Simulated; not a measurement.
# Phonons of MoP

MoP, hexagonal, space group P6̄m2 (No. 187); a = 3.241 Å and c = 3.194 Å. The plot shows phonons computed with PBE by linear response on a 3 × 3 × 3 mesh of wavevectors, at the computed lattice constants. The density of states is smoothed a little.

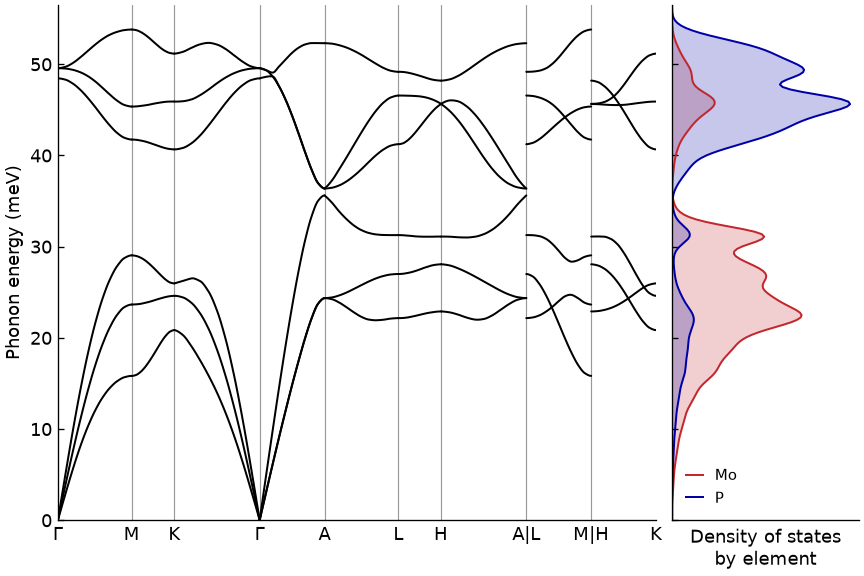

## Exercises

1. How many atoms does the primitive cell hold, judging by the number of branches?
2. What is the highest frequency on the path, in meV and in THz?
3. Which of the acoustic branches coincide along a line from Γ?
4. What do the slopes of the acoustic branches at Γ tell?

## Answers

1. Two: there are 6 branches, three for each atom.
2. 53.8 meV, which is 13.01 THz.
3. Along Γ–A, for example, the two lowest branches coincide: they are the transverse acoustic pair, which reaches 24.4 meV at A.
4. Next to Γ, towards M, the slopes of the three acoustic branches are 3.8, 5.1 and 6.7 km/s; these are the speeds of sound in that direction.

In the lowest 30 % of the frequency range Mo has 76 % of the density of states, in the highest quarter P has 86 %.

Cost of the run (DFPT phonons and electron-phonon coupling, PBE, MoP, 2 atoms, k-mesh 9×9×9, cutoff 420 eV, q-mesh 3×3×3, dense mesh 18×18×12): 2.8 min of wall time on 4 threads of Arm Neoverse V2, shared host.
